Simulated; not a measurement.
# LiH (Fm-3m): from the cell to its phonons, part 2 of 2

Aim: the phonons of LiH (Fm-3m) at a cell relaxed beforehand at this level. After the zone centre comes a 4×4×4 q mesh on a 12×12×12 k mesh.

DFT PBE, scalar-relativistic, plane waves, PAW.

So far. Step 2 (Linear response at the zone centre): Before it was imposed, the acoustic sum rule was missed by 3.0e-5 eV/Å² and the charge sum rule by 1.5e-4 e. Small misses are needed for a sound result but don't prove that mesh and cutoff are converged. The lowest optical mode is real, 585 cm⁻¹.

The database entry behind the starting cell differs from later determinations by our own check (the deuteride, about 0.2 % short), so it need not match the best structure at ambient conditions.

## (3) The dispersion

Stability and thermal properties need the whole zone. Linear response on a 4×4×4 q mesh gives force constants as far as a supercell of that size would, and the tensors from the zone-centre run are typed in so that the long-range dipole term is interpolated apart.

input.yaml reads:

```yaml
crystal:
  lattice:
    - [0.0, 2.0033987323, 2.0033987323]
    - [2.0033987323, 0.0, 2.0033987323]
    - [2.0033987323, 2.0033987323, 0.0]
  atoms:
    - { symbol: Li, position: [0.0, 0.0, 0.0] }
    - { symbol: H, position: [0.5, 0.5, 0.5] }
kpoints:
  mp_grid: { grid: [12, 12, 12] }
hamiltonian:
  xc: pbe
scf:
  occupations: { method: fixed }
output:
  eigenvalues: true
phonons:
  method: dfpt
  qmesh: [4, 4, 4]
  temperatures: { t_max: 1000, t_step: 50 }
  qpath:
    path:
      - [[0.0, 0.0, 0.0], [0.5, 0.0, 0.5], [0.625, 0.25, 0.625]]
      - [[0.375, 0.375, 0.75], [0.0, 0.0, 0.0], [0.5, 0.5, 0.5], [0.5, 0.25, 0.75], [0.5, 0.0, 0.5]]
    npoints: 10
  non_analytic_term:
    high_frequency_dielectric_tensor: [[4.3796, 0.0, 0.0], [0.0, 4.3796, 0.0], [0.0, 0.0, 4.3796]]
    born_effective_charges:
      - { species: Li, tensor: [[1.0191, 0.0, 0.0], [0.0, 1.0191, 0.0], [0.0, 0.0, 1.0191]] }
      - { species: H, tensor: [[-1.0191, 0.0, 0.0], [0.0, -1.0191, 0.0], [0.0, 0.0, -1.0191]] }
    source: "zone-centre run at this cell"
```

Run with:

```
$ dft run input.yaml --threads 4 --pin off --max-ram 7168MiB --backend cpu --events-out ev --progress --plain --runs-dir out
```

Numbers of over 12 decimals in the logs are rounded to 6 here.

Output:

```text
[...]
Crystal: 2 atoms, lattice volume = 16.082 Å³
Basis set: ecut = 420 eV, 331 PW (Γ), exchange–correlation on 40×40×40 points (8 copies of the dense FFT grid, shifted against one another)
Bands: 6, of which v1, the nominal top of the filled ones, is band 2 counted from 1 (1 counted from 0)
Symmetry: 48 space group operations
k-points: 72 of 1728
[...]
SCF iter   1: F=—  HF=-221.391696 eV  |F-HF|=—  |Δ(HF+E_count)|=         —  Δρ=9.36e-4  dr2=6.48e-5  ethr=1.77e-3  ⟨swp⟩=3.5  Hψ=2989  notcnv=0  defer=123
[...]
SCF iter   6: F=-221.391760 eV  HF=-221.391760 eV  |F-HF|=5.68e-13  |Δ(HF+E_count)|=  1.78e-11  Δρ=7.46e-8  dr2=3.22e-13  ethr=1.00e-12  ⟨swp⟩=5.3  Hψ=1974  notcnv=0
SCF 1 converged in 6 iterations: F = -221.391760 eV  dr2 = 3.22e-13
[...]
NSCF: frozen V_eff on 72 k-points
[...]
DFPT response loops at q = (0, 0, 0) (fractional): preconditioner auto → none (the input reference at scf.mixing.eps_inf says where Resta's filter doesn't serve); β = 0.50; Broyden in place of MSR1
[...]
SCF converged after 6 iterations
Free energy (F): -221.391760 eV
[...]
Internal energy: -221.391760 eV  (E = F + TS)
E sigma→0 (E₀):  -221.391760 eV
Fermi energy:    0.742861 eV
[...]
--- Band table (eV; the first three rows and the last of 72) ---
[...]
--- Phonons (Γ-DFPT): 2 representative perturbations + reference (Σ response iterations 7) ---
  ASR residual: 3.051e-5 → 0.000e0 eV/Å²; symmetrization residual: 1.554e-7 eV/Å²
  ASR residual per site (eV/Å²): 6.96e-6 3.05e-5
  Γ frequencies (cm⁻¹): 0.00 0.00 0.00 585.18 585.18 585.18
--- Phonons (arbitrary-q DFPT): 8 irreducible q on the 4×4×4 mesh ---
  q = [0.0000, 0.0000, 0.0000] (star 1, of the zone-centre solve; hermiticity 2.80e-7, symmetrization 2.23e-13): -0.00 -0.00 0.00 585.18 585.18 585.18
  q = [0.0000, 0.0000, 0.2500] (star 8, 2 solved perturbations on 936 of 1728 k-point pairs; hermiticity 9.70e-8, symmetrization 8.97e-14): 201.30 201.30 360.05 708.68 708.68 1081.75
[...]
q = [0.0000, 0.2500, 0.2500] (star 6, 4 solved perturbations in 1608 linear systems a pass and spin channel, the states on 510 of 1728 k-point pairs; hermiticity 7.66e-8, symmetrization 3.08e-14): 246.70 246.70 334.20 716.72 716.72 1061.41
[...]
sum rule: each row above includes the acoustic sum rule's correction from the zone centre's row sums; it moved no ω² by more than (2.87 cm⁻¹)²
  mesh force constants: q→R imaginary residual 1.15e-18; ASR residual 3.051e-5 → 0.000e0 eV/Å²; symmetrization residual 2.665e-15 eV/Å²
  interpolated dispersion: 63 rows × 6 modes
  density of states and harmonic sums: on the 28×28×28 q-mesh, interpolated from the force constants of a 4×4×4 supercell (with the dipole–dipole term of supplied tensors)
  largest difference from the sums on the solved wave vectors: F 7.11e-3 eV, S 1.13e-5 and C_V 3.86e-6 eV/K
  zero-point energy: 0.223426 eV/cell   skipped modes (ω ≤ 0): 3   left out of the sums: 2.28e-5 of the cell's modes: C_V's classical limit lies that fraction below 3 k_B per atom; for a crystal, a wire or a layer, F and S can be off by more, and a phonons.interpolated_qmesh denser along its periods is the remedy for the sampling
```

Wall time 22 s (4 threads of Arm Neoverse V1, shared host); peak memory 0.58 GiB; 81 s of CPU time.

Numbers from this step:

| Quantity | Value |
| --- | --- |
| sum-rule residual before enforcement | 3.05e-5 eV/Å² |
| lowest frequency on the path | 0 cm⁻¹ |
| highest frequency on the path or at a solved wavevector | 1082 cm⁻¹ |
| mean frequency | 600.7 cm⁻¹ |
| Debye temperature (second moment) | 1242 K |
| logarithmic mean frequency | 523 cm⁻¹ |
| lowest mode on the q mesh (acoustic modes at Γ apart) | 201.3 cm⁻¹ |
| zero-point energy per atom | 111.7 meV |
| heat capacity at 300 K | 13.69 J/(mol atoms K) |
| vibrational entropy at 300 K | 9.651 J/(mol atoms K) |
| edges of the widest gap between branches, on path and mesh | 520.7, 585.2 cm⁻¹ |

Frequencies (cm⁻¹) solved at each irreducible wavevector; negative means imaginary. Frequencies by wavevector, by row:

```csv
q in reciprocal lattice units,star,mode 1,mode 2,mode 3,mode 4,mode 5,mode 6
0 0 0,1,0,0,0,585.2,585.2,585.2
0 0 0.25,8,201.3,201.3,360.1,708.7,708.7,1082
0 0 -0.5,4,272.3,272.3,520.7,770.1,770.1,1066
0 0.25 0.25,6,246.7,246.7,334.2,716.7,716.7,1061
0 0.25 -0.5,24,293.7,325.2,434.6,792.9,858.9,1022
0 0.25 -0.25,12,259.6,322.9,431,772.6,830.3,1037
0 -0.5 -0.5,3,313.7,313.7,413.7,821.9,821.9,1034
0.25 -0.5 -0.25,6,348,372.1,372.1,871.1,934.6,934.6
```

Interpolated from a 4×4×4 q mesh, with the LO-TO term (at Γ the limit along the path; where Γ stands inside the path, tables give the limit on arrival). Phonon branches along the path, in cm⁻¹:

```csv
point,branch 1,branch 2,branch 3,branch 4,branch 5,branch 6
Γ,0,0,0,585,585,1080
X,314,314,414,822,822,1034
U,306,387,390,812,931,977
jump to K,306,387,390,812,931,977
Γ,0,0,0,585,585,1080
L,272,272,521,770,770,1066
W,348,372,372,871,935,935
X,314,314,414,822,822,1034
```

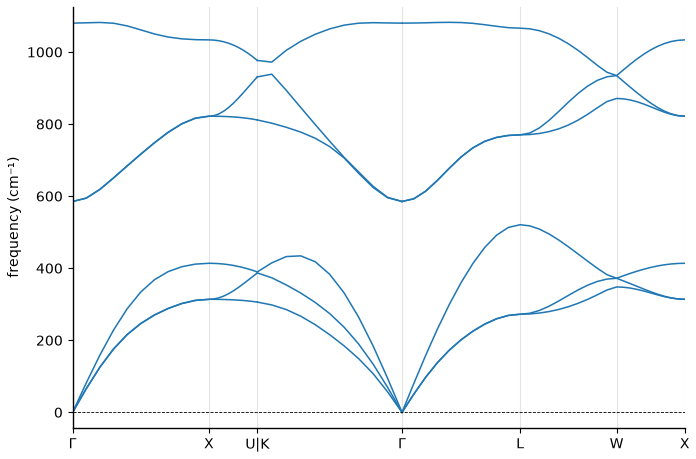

Phonon branches along the path.

The phonon density of states has structure finer than the step of the table below, so its rows give means over 50 cm⁻¹, whole bins alone (the curve runs from 5 to 1085 cm⁻¹). Peaks (cm⁻¹: height): 305.0: 0.0208, 405.0: 0.0169, 775.0: 0.0164, 1035.0: 0.0116.

Tetrahedra on a 28×28×28 mesh, mean over bins of 10 cm-1. Interpolated from a 4×4×4 q mesh. The phonon density of states by wavenumber; means over each step:

```csv
wavenumber (cm⁻¹),phonon density of states (1/cm⁻¹/cell)
50,8.5e-5
100,4.1e-4
150,0.00123
200,0.00326
250,0.00956
300,0.0191
350,0.00910
400,0.00949
450,0.00614
500,0.00165
550,1.0e-6
600,3.9e-4
650,0.00140
700,0.00315
750,0.00858
800,0.0146
850,0.00740
900,0.00388
950,0.00152
1000,0.00642
1050,0.0109
```

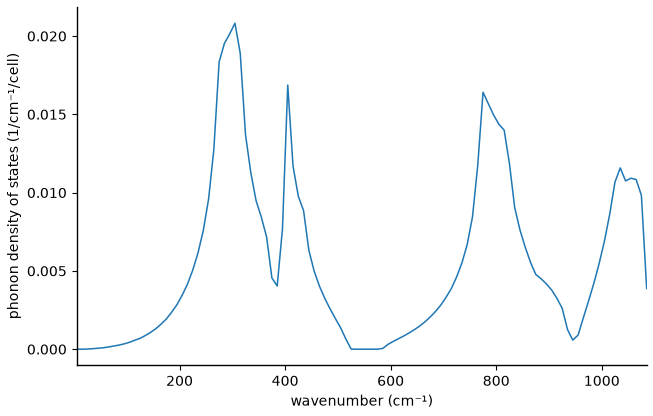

Phonon density of states against wavenumber.

The partial phonon density of states has structure finer than the step of the table below, so its rows give means over 100 cm⁻¹, whole bins alone (the curve runs from -10 to 1125 cm⁻¹). Peaks (cm⁻¹: height): H 782.2: 0.0157, 1032.0: 0.0109; Li 296.9: 0.0201, 411.1: 0.0132.

Phonopy on the run's constants, 21x21x21 mesh, Gaussian sigma 8.1 cm-1. Interpolated from a 4×4×4 q mesh. Partial phonon density of states against wavenumber; means over each step; values in 1/cm⁻¹/cell:

```csv
wavenumber (cm⁻¹),H,Li
100,4.5e-5,4.4e-4
200,1.5e-4,0.00357
300,1.4e-4,0.0151
400,1.3e-4,0.00840
500,2.3e-5,0.00195
600,4.4e-4,4.4e-5
700,0.00339,1.3e-4
800,0.0122,7.4e-5
900,0.00377,5.0e-6
1000,0.00634,5.4e-5
```

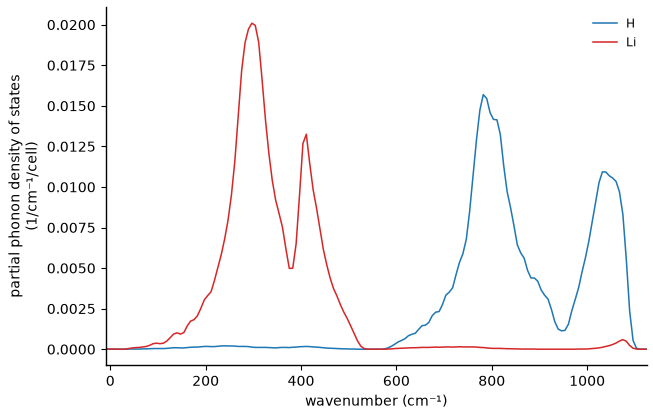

Partial phonon density of states, plotted against wavenumber.

Second derivatives of the energy by pair, one row for each kind of neighbour of each atom listed. Each entry sums the pair over the periodic images of the supercell that the q mesh stands for, and in a polar crystal it holds the long-range dipole part too. Force constants by pair, by row:

```csv
atom,neighbour,distance (Å),third of the trace (eV/Å²),along the pair's line (eV/Å²)
Li1,itself,0,3.166,–
Li1,H,2.003,-0.313,-0.2097
Li1,Li,2.833,-0.0874,-0.6134
Li1,H,3.47,-0.0094,0.1073
Li1,Li,4.007,-0.0711,-0.2182
Li1,H,4.48,0.0198,0.1045
Li1,Li,4.907,-0.0095,-0.0621
Li1,Li,5.666,-0.002,-0.065
Li1,H,6.01,0.0071,0.0345
H2,itself,0,2.838,–
H2,Li,2.003,-0.313,-0.2097
H2,H,2.833,-0.0727,-0.3595
H2,Li,3.47,-0.0094,0.1073
H2,H,4.007,-0.0258,-0.1387
H2,Li,4.48,0.0198,0.1045
H2,H,4.907,-0.0127,-0.0598
H2,H,5.666,-0.0209,-0.0841
H2,Li,6.01,0.0071,0.0345
```

Harmonic thermodynamic functions per atom, from the density of states. Interpolated from a 4×4×4 q mesh. Thermodynamic functions, by row:

```csv
T (K),F_vib (meV/atom),S (J/mol-atom/K),C_V (J/mol-atom/K)
0,111.7,0,0
50,111.7,0.082,0.329
100,111.5,1.008,2.996
200,108.5,5.049,9.094
300,100.8,9.651,13.69
400,88.52,14.06,16.93
500,71.83,18.09,19.11
600,51.16,21.71,20.56
700,26.95,24.96,21.56
800,-0.47,27.89,22.27
900,-30.77,30.54,22.78
1000,-63.7,32.96,23.16
```

Harmonic mean-square displacement, third of the trace. Interpolated from a 4×4×4 q mesh. Mean square displacements, by row:

```csv
T (K),Li1 U_eq (Å²),H2 U_eq (Å²)
0,0.0079,0.02032
100,0.0084,0.02057
300,0.0139,0.02273
600,0.02504,0.03043
```

Symmetry leaves 8 wavevectors to solve. The lowest mode among them, the acoustic zeros apart, lies at q = (0, 0, 0.25) and is real, 201 cm⁻¹.

## (4) Finite displacements in a supercell

Finite displacements in a 2×2×2 supercell give force constants from forces alone. They are exact at the wavevectors that the supercell holds, where they check the linear-response result.

Edit input.yaml of step 3 so:

```diff
@@ -17,4 +17,4 @@
 phonons:
-  method: dfpt
-  qmesh: [4, 4, 4]
+  method: fd
+  supercell: [2, 2, 2]
   temperatures: { t_max: 1000, t_step: 50 }
```

Output:

```text
[...]
Crystal: 16 atoms, lattice volume = 128.654 Å³
Basis set: ecut = 420 eV, 2565 PW (Γ), exchange–correlation on 80×80×80 points (8 copies of the dense FFT grid, shifted against one another)
Bands: 32, of which v1, the nominal top of the filled ones, is band 16 counted from 1 (15 counted from 0)
Symmetry: 384 space group operations
k-points: 16 of 216
[...]
SCF iter   1: F=—  HF=-1771.134082 eV  |F-HF|=—  |Δ(HF+E_count)|=         —  Δρ=5.07e-8  dr2=2.89e-12  ethr=1.95e-12  ⟨swp⟩=2.9  Hψ=1366  notcnv=0
[...]
SCF iter   2: F=-1771.134082 eV  HF=-1771.134082 eV  |F-HF|=6.82e-13  |Δ(HF+E_count)|=  6.82e-13  Δρ=1.53e-8  dr2=2.80e-13  ethr=1.00e-12  ⟨swp⟩=2.1  Hψ=833  notcnv=0
SCF 1 converged in 2 iterations: F = -1771.134082 eV  dr2 = 2.80e-13
[...]
Symmetry: 8 space group operations
k-points: 30 of 216 (time reversal used)
iter 1 solved again at ethr=8.54e-9 eV; its pass at ethr=3.10e-3 eV (dr2=2.73e-6 eV) is discarded
[...]
SCF iter   5: F=-1771.134072 eV  HF=-1771.134072 eV  |F-HF|=1.82e-12  |Δ(HF+E_count)|=  1.18e-10  Δρ=5.53e-8  dr2=1.57e-12  ethr=1.00e-12  ⟨swp⟩=4.1  Hψ=2522  notcnv=0
SCF 2 converged in 5 iterations: F = -1771.134072 eV  dr2 = 1.57e-12
[...]
SCF iter   6: F=-1771.134073 eV  HF=-1771.134073 eV  |F-HF|=2.27e-13  |Δ(HF+E_count)|=  2.86e-11  Δρ=2.99e-8  dr2=3.99e-13  ethr=1.00e-12  ⟨swp⟩=4.0  Hψ=2442  notcnv=0
SCF 3 converged in 6 iterations: F = -1771.134073 eV  dr2 = 3.99e-13
[...]
SCF converged after 2 iterations
Free energy (F): -1771.134082 eV
[...]
Internal energy: -1771.134082 eV  (E = F + TS)
E sigma→0 (E₀):  -1771.134082 eV
Fermi energy:    0.742861 eV
[...]
--- Band table (eV; the first three rows and the last of 16) ---
  k-point 0: bands = [... 12 lower, -1.8866, 0.7429, 0.7429, 0.7429, 3.7272, 3.7272, 3.7272, 5.6506, ... 12 higher]
  k-point 1: bands = [... 12 lower, -1.7833, 0.3567, 0.3567, 0.3567, 4.3103, 4.3103, 4.3103, 5.7577, ... 12 higher]
  k-point 2: bands = [... 12 lower, -1.4794, -0.3452, -0.3452, -0.3452, 5.4689, 5.4689, 5.4689, 6.0361, ... 12 higher]
  k-point 15: bands = [... 12 lower, -1.0027, -1.0027, -0.0024, -0.0024, 6.2707, 6.2707, 6.6820, 6.6820, ... 12 higher]
--- Phonons: 2 displaced members + reference (amplitude 0.0025 Å, Σ member SCF iterations 11) ---
  symmetry images taken by strict's conditions (phonons.symmetry_images: auto; settled by no image being taken that strict refuses)
  ASR residual: 1.621e-4 → 0.000e0 eV/Å²; symmetrization residual: 8.005e-5 eV/Å²
  largest component of a force at the reference: 3.2e-29 eV/Å
  ASR residual per site (eV/Å²): 1.62e-4 8.47e-5
  Γ frequencies (cm⁻¹): 0.00 0.00 0.00 585.20 585.20 585.20
[...]
```

It took 4.3 s on 4 threads; peak memory 0.46 GiB.

Numbers from this step:

```
atoms in the supercell                                  : 16
sum-rule residual before enforcement                    : 1.62e-4 eV/Å²
highest frequency on the path or at a solved wavevector : 1080 cm⁻¹
```

Interpolated from a 2×2×2 supercell, rough between the solved points, with the LO-TO term (at Γ the limit along the path; where Γ stands inside the path, tables give the limit on arrival). Phonon branches along the path, in cm⁻¹:

```csv
point,branch 1,branch 2,branch 3,branch 4,branch 5,branch 6
Γ,0,0,0,585,585,1080
X,314,314,414,822,822,1034
U,297,388,399,817,904,974
jump to K,297,388,399,817,904,974
Γ,0,0,0,585,585,1080
L,272,272,521,770,770,1066
W,339,380,380,848,930,930
X,314,314,414,822,822,1034
```

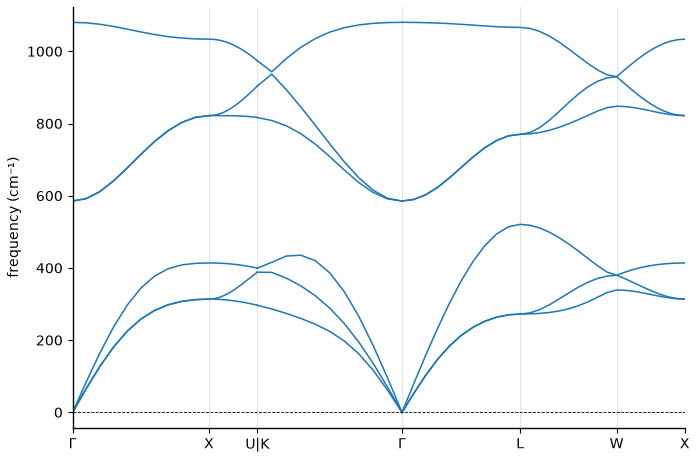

Phonon branches along the path.

The phonon density of states has structure finer than the step of the table below, so its rows give means over 50 cm⁻¹, whole bins alone (the curve runs from 5 to 1085 cm⁻¹). Peaks (cm⁻¹: height): 275.0: 0.0211, 415.0: 0.0162, 815.0: 0.0158, 1035.0: 0.0111.

Tetrahedra on a 26×26×26 mesh, mean over bins of 10 cm-1. Interpolated from a 2×2×2 supercell, rough between the solved points. Table of phonon density of states by wavenumber; means over each step:

```csv
wavenumber (cm⁻¹),phonon density of states (1/cm⁻¹/cell)
50,7.4e-5
100,3.5e-4
150,9.9e-4
200,0.00268
250,0.00978
300,0.0187
350,0.00934
400,0.00906
450,0.00699
500,0.00205
550,0
600,7.1e-4
650,0.00210
700,0.00384
750,0.00805
800,0.0144
850,0.00721
900,0.00355
950,0.00212
1000,0.00734
1050,0.0101
```

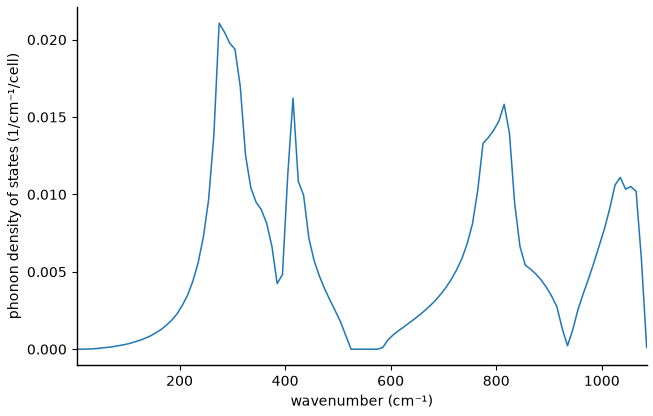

Phonon density of states against wavenumber.

At Γ the two methods differ by at most 0.0 cm⁻¹.

## (5) Outcome

- space group (within 0.01 Å): Fm-3m
- volume per atom: 8.04 Å³
- gap on the k-mesh: 2.98 eV
- highest optical mode at the zone centre (no LO-TO term): 585 cm⁻¹
- top of the zone-centre spectrum with the field: 1080 cm⁻¹
- lowest optical zone-centre mode: 585 cm⁻¹
- mean high-frequency dielectric constant: 4.38
- mean static dielectric constant: 14.9
- largest Born charge (third of the trace): 1.02 e
- lowest mode on the q mesh (acoustic modes at Γ apart): 201 cm⁻¹
- highest frequency on the path or at a solved wavevector: 1082 cm⁻¹
- zero-point energy per atom: 112 meV
- heat capacity at 300 K: 13.7 J/(mol atoms K)
- vibrational entropy at 300 K: 9.65 J/(mol atoms K)
- Debye temperature (second moment): 1242 K
- imaginary modes on the 4×4×4 q mesh: none

**Reading.** The structure is a minimum as far as tested: no mode is imaginary at the 8 irreducible wavevectors of the 4×4×4 mesh, and the softest away from the acoustic zeros lies at 201 cm⁻¹. Without the field, the optical modes at Γ form one degenerate level at 585 cm⁻¹. The highest mode in this list at Γ, 585.2 cm⁻¹, is mostly motion of H (87 % of the kinetic energy). With the macroscopic field of the longitudinal modes the top of the zone-centre spectrum lies at 1080 cm⁻¹, against 585 cm⁻¹ without it. Lattice motion raises the mean dielectric constant from 4.380 to 14.92. The strongest infrared line is at 585 cm⁻¹. On the path and the mesh, the widest gap between branches runs from 521 to 585 cm⁻¹. Finite displacements and linear response differ by 0.0 cm⁻¹ in the highest zone-centre mode. These are harmonic frequencies at zero temperature: anharmonic shifts, linewidths and thermal expansion are left out.

[Logs are printed without paths, hosts, clocks, repeated set-up lines and the standing remarks that a program may print on its own settings, such as how far it seeks lower states.]

[Hosts, paths, dates, database ids (printed as entryN), source tags and the programs' standing remarks are cut or masked in the printed files.]
